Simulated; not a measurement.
# Bands of Si along high-symmetry lines

Si, hexagonal, space group P6₃/mmc (No. 194); a = 3.831 Å and c = 6.333 Å. These bands were taken from an r²SCAN calculation by the program (a plane-wave cutoff of 500 eV and 12 × 12 × 4 k-points). Dots are the computed points. Zero is the top of the valence band.

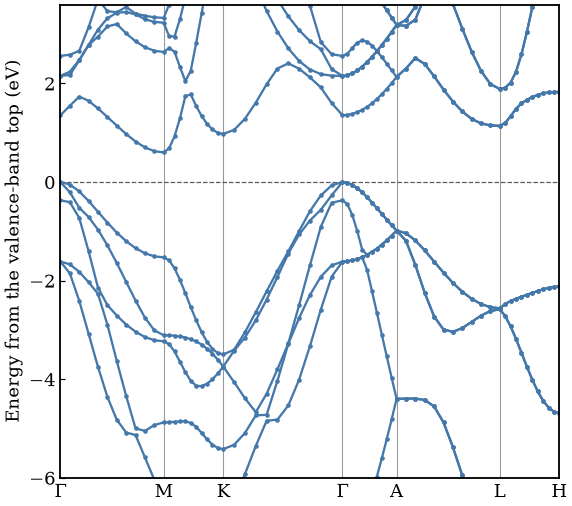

**Where on the path is the highest filled state?** At Γ.

**Where is the bottom of the conduction band?** At M.

**Is the gap on this path direct, and how large is it?** Indirect, 0.60 eV; the smallest vertical gap is 1.35 eV.

Si normally takes another structure (Fd3̄m).

The underlying crystal structure is not the ambient form of Si, or its cell was measured under non-ambient conditions.

Run time: 14 s on 2 threads of Arm Neoverse V1, shared host (SCF, bands and DOS, r2SCAN, Si, 4 atoms, k-mesh 12×12×4, cutoff 500 eV, dense mesh 12×12×6).
